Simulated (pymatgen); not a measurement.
# NaCuO₂: X-ray and neutron lines compared

NaCuO₂ in the orthorhombic space group Cmc2₁, with a = 2.795 Å, b = 11.618 Å and c = 7.105 Å (computed by DFT). Both patterns were computed from this one structure by kinematic theory, for Cu Kα radiation (1.5418 Å) and neutrons of 1.494 Å (nuclear scattering alone). The axis Q = 4π sin θ/λ doesn’t depend on the wavelength, so lines of the same planes stand at the same place.

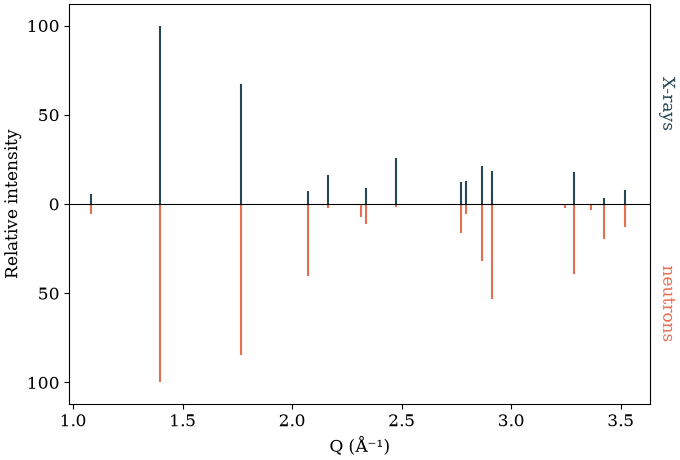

(021), at d = 4.497 Å, is the strongest line with both in the range shown. (131) goes from 19 % with X-rays to 53 % with neutrons. X-rays scatter from electrons, so Cu with 29 of them outweighs O with 8, and the atoms' scattering falls off towards high Q. Neutrons scatter from nuclei, without such a fall-off, and with scattering lengths that have nothing to do with the number of electrons: 7.7 fm for Cu, 3.6 fm for Na and 5.8 fm for O. The X-ray pattern was computed with B factors of 1.3 to 1.9 Å², the neutron pattern with the atoms at rest. Both patterns are scaled to their strongest line in the range shown; lines under about 2 % are missing. Whether NaCuO₂ takes this structure at room conditions isn't tested here.

What the underlying runs cost (pymatgen, NaCuO2), all on 1 thread of Intel Xeon 6975P-C (Granite Rapids), shared host:

| run | wall time |
| --- | --- |
| X-ray powder pattern | 2.3 s |
| neutron powder pattern | 2.9 s |
